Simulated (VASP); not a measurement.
# The crystal structure of Li₂CoCl₄

Li₂CoCl₄ in the orthorhombic space group Cmmm, a = 7.083 Å, b = 10.258 Å and c = 3.495 Å. This is the relaxed structure, by r²SCAN with rVV10 dispersion in VASP.

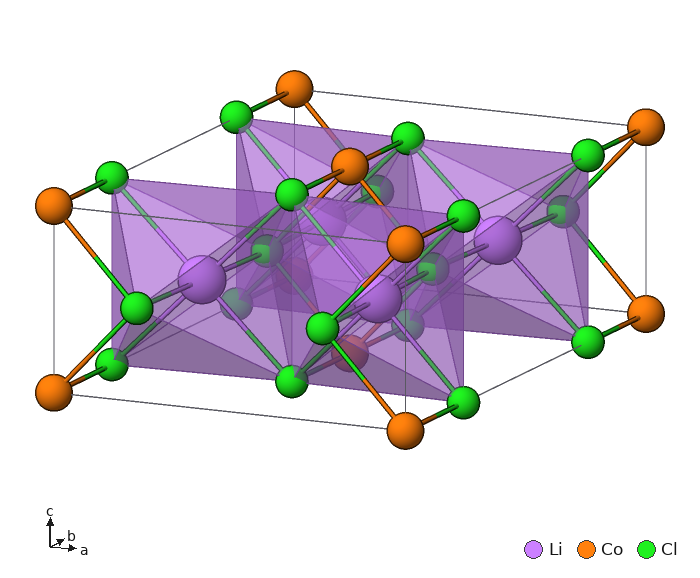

The Li atoms sit inside the shaded polyhedra. Thin lines mark the conventional cell.

Each Li has six Cl neighbours, 2.49–2.57 Å away, at the corners of an octahedron. Each Co has six Cl neighbours, 2.42–2.47 Å away, at the corners of an octahedron. The LiCl₆ octahedra share edges and corners with one another. The CoCl₆ octahedra share edges with one another. The bonds link all atoms into one three-dimensional net.

The conventional cell holds 2 formula units in 254.0 Å³, which makes a density of 2.81 g/cm³.

Cost of the run (VASP, cell relaxation, r2SCAN+rVV10, spin-polarised, Li2CoCl4, 7 atoms, k-mesh 4×4×6, cutoff 700 eV): 45 min of wall time on 8 MPI ranks of Intel Xeon 6975P-C (Granite Rapids), shared host.
